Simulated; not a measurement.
# Si_Ca (+2) in a 80-atom cell of CaMg3Si4O12 (C2), part 2 of 2

How does the lattice of CaMg3Si4O12 (C2) respond to Si_Ca at charge +2, and which states lie at the filling edge? The model is a cell of 80 host atoms with 1 Ca taken out and 1 Si put in.

Plane-wave PAW DFT, PBEsol; relaxation and single points of a defect supercell at fixed charge in a uniform background.

So far: Set-up; Relaxing the atoms, PBEsol.

### 2. Relaxing the atoms, PBEsol (continued)

Level of this step: plane-wave PAW DFT, PBEsol; relaxation of all atoms of a defect supercell at fixed charge in a uniform background.

Relaxation path:

| step | energy less that of the first step (eV) | largest force component (eV/Å) |
| --- | --- | --- |
| 1 | 0.0000 | 3.7561 |
| 2 | -2.8260 | 2.8325 |
| 3 | -5.9378 | 3.3447 |
| 4 | -7.6877 | 2.4147 |
| 5 | -8.5740 | 1.2098 |
| 6 | -9.0616 | 1.3290 |
| 7 | -9.2608 | 0.2982 |
| 8 | -9.2980 | 0.1243 |
| 9 | -9.3072 | 0.0412 |
| 10 | -9.3087 | 0.0100 |

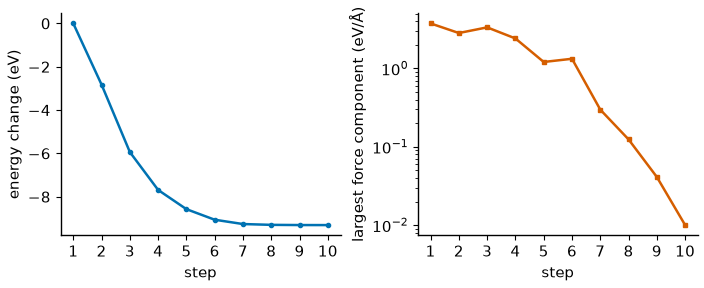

Energy and largest force along the relaxation.

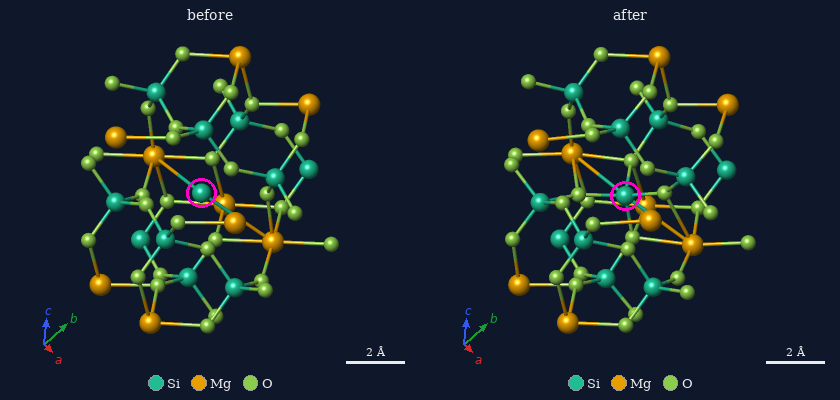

Before and after: the atoms that start within 5 Å of the centre. Si2, which moves most, is ringed if it is among them.

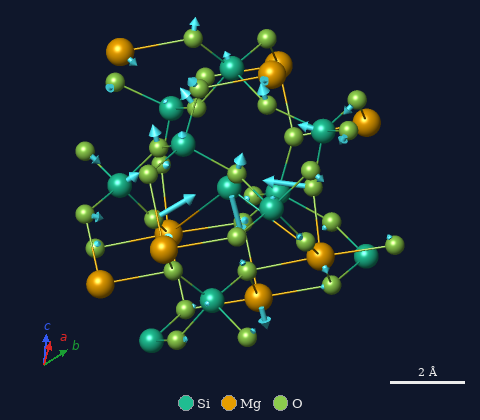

Displacements in the relaxation from the typed sites near the centre, exaggerated, the mean shift taken out; the longest in the cell stands for 0.81 Å.

The atoms that moved most (Å, from the sites as typed, ahead of the random displacement, the mean shift of all atoms taken out):

| atom | dx | dy | dz | length |
| --- | --- | --- | --- | --- |
| Si2 | -0.001 | -0.808 | 0.000 | 0.808 |
| O60 | -0.203 | 0.262 | -0.650 | 0.730 |
| O61 | 0.204 | 0.261 | 0.649 | 0.729 |
| Mg6 | 0.001 | -0.430 | -0.001 | 0.430 |
| O73 | -0.002 | 0.293 | -0.146 | 0.327 |
| O80 | 0.002 | 0.288 | 0.142 | 0.321 |
| O72 | -0.018 | 0.320 | 0.004 | 0.321 |
| O65 | 0.019 | 0.319 | -0.006 | 0.320 |

The largest force component ends at 0.0100 eV/Å, within the tolerance of 0.02 eV/Å. The energy fell by 9.31 eV, counted from the randomly displaced start.

Neighbours of Si2 at the end:

| atom | distance (Å) |
| --- | --- |
| O61 | 1.644 |
| O60 | 1.644 |
| O38 | 1.669 |
| O34 | 1.670 |
| Mg12 | 2.926 |
| Mg9 | 2.926 |
| Si18 | 3.085 |
| Si22 | 3.086 |
| Mg6 | 3.111 |

Among the atoms that came to bonding distance: O34–Si2 1.67 Å (from 2.35); O38–Si2 1.67 Å (from 2.35); O60–Si2 1.64 Å (from 2.27).

### 3. Single point

Defect states can disperse in a cell of this size, so the energy is taken again at a 2×2×2 shifted mesh, on the relaxed structure. This run also reports how far each state near the gap is spread.

The sampling is now a 2×2×2 shifted mesh.

Contents of qp2.point/input.yaml:

```yaml
crystal:
  checkpoint: "../qp2.relax_smeared.run"
  host: checkpoint
total_charge: 2
basis:
  ecutwfc: 420
  xc_grid: 2
hamiltonian:
  xc: pbesol
kpoints:
  mp_grid: { grid: [2, 2, 2], shift: [0.5, 0.5, 0.5] }
scf:
  occupations: { method: fermi_dirac, width: 0.01 }
  max_iter: 80
output:
  forces: true
  eigenvalues: true
  charged_corrections:
    epsilon: [[2.95, 0.0, 0.03], [0.0, 2.96, 0.0], [0.03, 0.0, 3.03]]
    static_epsilon: [[8.32, 0.0, -0.49], [0.0, 8.02, 0.0], [-0.49, 0.0, 7.21]]
    defect_position: [0.400579, 0.099421, 0.900579]
  eigenstates: { localisation: true }
  populations: true
  band_densities: [{ bands: [v1, v1] }, { bands: [c1, c1] }]
  write_density: true
  write_potential: true
  volumetric_format: npy
checkpoint:
  read: "../qp2.relax_smeared.run"
  write: "../qp2.point.run"
  compress: false
  write_wavefunctions: false
  write_every: 100000
```

Run with:

```
$ dft run input.yaml --threads 4 --pin off --max-ram 7536MiB --backend cpu --events-out ev --progress --plain --runs-dir out
```

Numbers of over 12 decimals in the logs are rounded to 6 here.

The log of the run:

```text
[...]
crystal.checkpoint: the structure is that of <dir>, a `relax` run, at its step 10: its result, under pbesol at a charge of 2 e; 80 atoms read, 0 with a starting moment; crystal.structure_sha256 for this input is
[...]
Crystal: 80 atoms, lattice volume = 867.851 Å³
Basis set: ecut = 420 eV, 16945 PW (Γ), exchange–correlation on 144×144×180 points (8 copies of the dense FFT grid, shifted against one another)
Bands: 332, of which v1, the nominal top of the filled ones, is band 252 counted from 1 (251 counted from 0)
Symmetry: 1 space group operations
[...]
k-points: 4 of 8 (time reversal used)
[...]
Stability of the state it starts from, as read at its close in the unpolarized treatment: not read negative (Ritz values of 1 − χ₀K, real part plus size of imaginary part, from 1.0 to 1.3, by its mixing steps under no symmetry)
[...]
iter 1 solved again at ethr=3.23e-7 eV; its pass at ethr=3.10e-3 eV (dr2=1.63e-3 eV) is discarded
[...]
SCF iter   5: F=-65936.044270 eV  HF=-65936.044270 eV  |F-HF|=7.23e-9  |Δ(HF+E_count)|=   7.76e-8  Δρ=3.03e-6  dr2=6.48e-8  ethr=1.98e-11  ⟨swp⟩=11.8  Hψ=8900  notcnv=0
SCF 1 converged in 5 iterations: F = -65936.044270 eV  dr2 = 6.48e-8
[...]
SCF converged after 5 iterations
Free energy (F): -65936.044270 eV
[...]
Internal energy: -65936.044270 eV  (E = F + TS)
E sigma→0 (E₀):  -65936.044270 eV
Fermi energy:    8.011942 eV
[...]
--- Forces (eV/Å), atoms counted from 1 ---
  atom   1  Ca     0.00369014    -0.00092451    -0.00264012
  atom   2  Si     0.00354770     0.01055051     0.00196968
  [... 25 atoms left out ...]
  atom  28  Si     0.00003745    -0.00714160     0.00336611
  atom  29  Si    -0.00204767    -0.00175059     0.00396518
  [... 4 atoms left out ...]
  atom  34  O      0.00004037     0.00343914    -0.00285097
  [... 3 atoms left out ...]
  atom  38  O      0.00465402    -0.00790620    -0.00592656
  [... 21 atoms left out ...]
  atom  60  O      0.00849518    -0.00438073     0.00707315
  atom  61  O     -0.00702190    -0.00449175    -0.00398977
  [... 3 atoms left out ...]
  atom  65  O      0.00177349     0.00225862    -0.00465824
  [... 6 atoms left out ...]
  atom  72  O     -0.00041185     0.00852359    -0.00716292
  [... 7 atoms left out ...]
  atom  80  O      0.00371272    -0.00056220     0.00105680
  max |Σ_I F_I| component: 1.15e-4 eV/Å
[...]
F Makov-Payne    = n/a  (the rows are of the electrons' constant alone; dft place-levels tells what screens the charge)
[...]
--- Band table (eV) ---
[...]
[... further k-points left out ...]
--- Löwdin populations: 80 sites ---
  site symbol       q [e]
     0     Ca      8.2354
     1     Si      2.3148
  [... 25 atoms left out ...]
    27     Si      2.3269
    28     Si      2.3268
  [... 4 atoms left out ...]
    33      O      6.8357
  [... 3 atoms left out ...]
    37      O      6.8355
  [... 21 atoms left out ...]
    59      O      6.7685
    60      O      6.7684
  [... 3 atoms left out ...]
    64      O      6.7878
  [... 6 atoms left out ...]
    71      O      6.7879
  [... 7 atoms left out ...]
    79      O      6.7998
  spilling = 0.011301 (of n_electrons = 504.000000)
--- Band densities, each state counted as filled ---
  window                                       electrons  max residual (eV)  cut levels
  bands: [v1, v1]                               2.000000             2.1e-9           0
  bands: [c1, c1]                               2.000000             1.5e-4           0
```

Run time: 80 s. Hardware: 4 threads of Arm Neoverse V2, shared host; peak memory 4.9 GiB; 5 min of CPU time.

The column dr2 measures how far the density is from self-consistency, as an energy; F and HF (Harris–Foulkes) agree once it is small.

Under PBEsol at a 2×2×2 shifted mesh the largest force component on this structure is 0.01 eV/Å.

From eigenstates.tsv, first k-point; energies on the run's zero. The participation number counts the atoms that a state is spread over, of 80; bands count from 0.

| spin | band | energy (eV) | occupation | participation | largest share on | share |
| --- | --- | --- | --- | --- | --- | --- |
| both | 246 | 5.472 | 2.00 | 16.3 | O57 | 0.15 |
| both | 247 | 5.510 | 2.00 | 10.0 | O57 | 0.26 |
| both | 248 | 5.521 | 2.00 | 8.6 | O64 | 0.29 |
| both | 249 | 5.555 | 2.00 | 21.1 | O59 | 0.10 |
| both | 250 | 5.613 | 2.00 | 10.9 | O62 | 0.14 |
| both | 251 | 5.683 | 2.00 | 11.5 | O63 | 0.17 |
| both | 252 | 10.330 | 0.00 | 24.0 | Si2 | 0.15 |
| both | 253 | 11.355 | 0.00 | 19.9 | Si2 | 0.18 |
| both | 254 | 12.093 | 0.00 | 41.1 | Mg14 | 0.09 |
| both | 255 | 12.309 | 0.00 | 36.0 | Mg15 | 0.10 |
| both | 256 | 12.476 | 0.00 | 45.2 | Si2 | 0.05 |

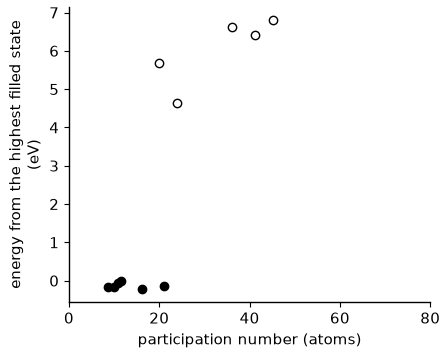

States next to the filling edge at the first k-point: energy against spread. Filled marks are occupied, open marks empty.

Under PBEsol at the first k-point of a 2×2×2 shifted mesh, the highest filled state is spread over 11 of 80 atoms, and the lowest empty one, 4.65 eV above it, is spread over 24 of 80 atoms.

Valence electrons by atom (Löwdin), nearest atoms first, with the excess over far atoms of the same element, which can also hold differences between inequivalent host sites (the log counts sites from 0):

| atom | distance from the centre (Å) | electrons | excess |
| --- | --- | --- | --- |
| Si2 | 0.81 | 2.315 | -0.071 |
| O61 | 1.55 | 6.768 | -0.200 |
| O60 | 1.56 | 6.768 | -0.200 |
| O38 | 2.25 | 6.836 | -0.133 |
| O34 | 2.25 | 6.836 | -0.133 |
| O65 | 2.77 | 6.788 | -0.181 |
| O72 | 2.78 | 6.788 | -0.181 |
| Si29 | 2.82 | 2.327 | -0.059 |

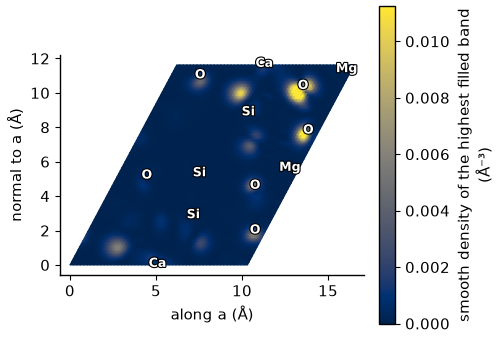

Smooth density of the highest filled band in the ac plane at fractional y = 0.099, through the centre, with atoms of Ca and Si and Mg and O within 0.45 Å of it.

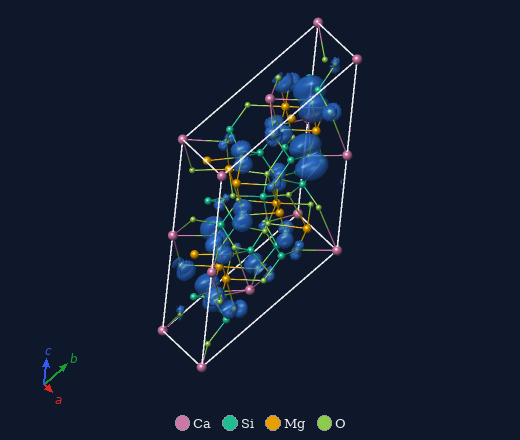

Surface of smooth density of the highest filled band = 0.013 Å⁻³, which holds about 70 % of the integral of its size. Bonds to atoms that aren't drawn are left out.

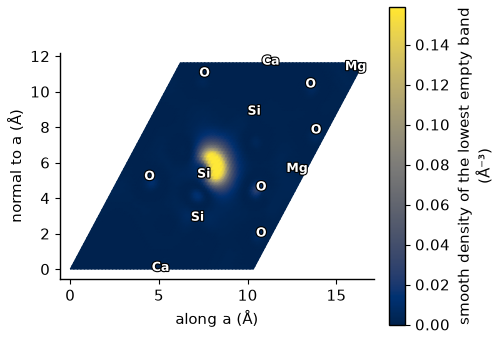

Smooth density of the lowest empty band in the ac plane at fractional y = 0.099, through the centre, with atoms of Ca and Si and Mg and O within 0.45 Å of it.

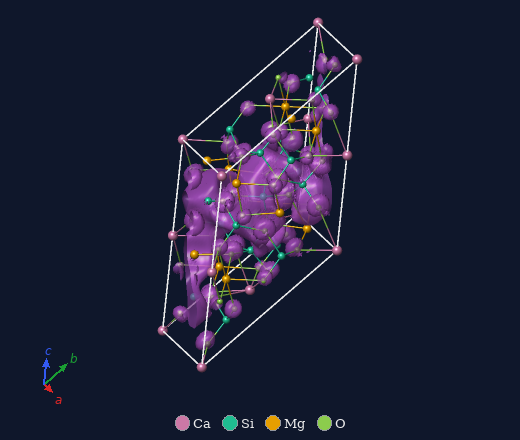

Surface of smooth density of the lowest empty band = 0.0034 Å⁻³, which holds about 70 % of the integral of its size. Bonds to atoms that aren't drawn are left out.

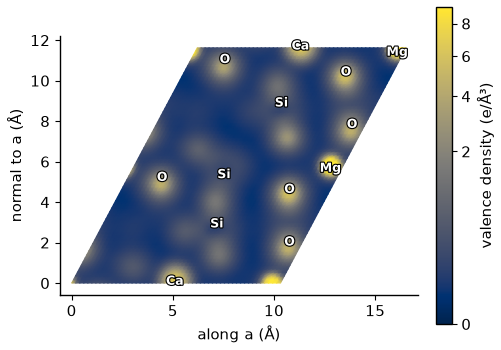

Valence density in the ac plane at fractional y = 0.099, through the centre, with atoms of Ca and Si and Mg and O within 0.45 Å of it. It is the smooth field of the valence electrons, not physical close to the nuclei. The colour scale is stretched toward low values.

### 4. Summary of results

```json
{"charge": "+2", "total moment": "none, the run has no spin polarisation", "energy gained in the first finished relaxation of this state as set up": "9.31 eV, from the randomly displaced start", "largest displacement from the ideal sites": "0.81 Å", "neighbours of Si2": "O 1.64, O 1.64, O 1.67, O 1.67, Mg 2.93, Mg 2.93 Å", "move of Si2 off its site": "0.81 Å", "highest filled state at the first k-point": "spread over 11 of 80 atoms", "lowest empty state at the first k-point": "4.65 eV above it, spread over 24 of 80 atoms"}
```

**Reading.** At charge +2 the cell relaxes by 9.31 eV from its start (a figure that depends in part on that start) in its first finished relaxation; after the last one (PBEsol) atoms stand up to 0.81 Å from the ideal sites; at the first k-point the highest filled state is spread over 11 of 80 atoms and the lowest empty one lies 4.65 eV above it. The energy fell by 9.309 eV from the randomly displaced start; against the sites as typed, Si2 ends farthest off, by 0.81 Å, once the mean shift is taken out. Si2 ends 0.81 Å from where it was put, so the defect's name tells the start alone. Fixed occupations did not converge here, and a width of 0.01 eV did. Keep in mind: PBEsol makes the gap too small and tends to spread out bound carriers.

[Logs are printed without paths, hosts, clocks, repeated set-up lines and the standing remarks that a program may print on its own settings, such as how far it seeks lower states.]

[Hosts, paths, dates, database ids (printed as entryN), source tags and the programs' standing remarks are cut or masked in the printed files.]

[A defect's name tells the site on which it was built; relaxed atoms can leave that site.]

[For some hosts the program warned that the k-mesh of the response run may be too coarse for force constants and the static dielectric constant; such warnings are not shown here.]
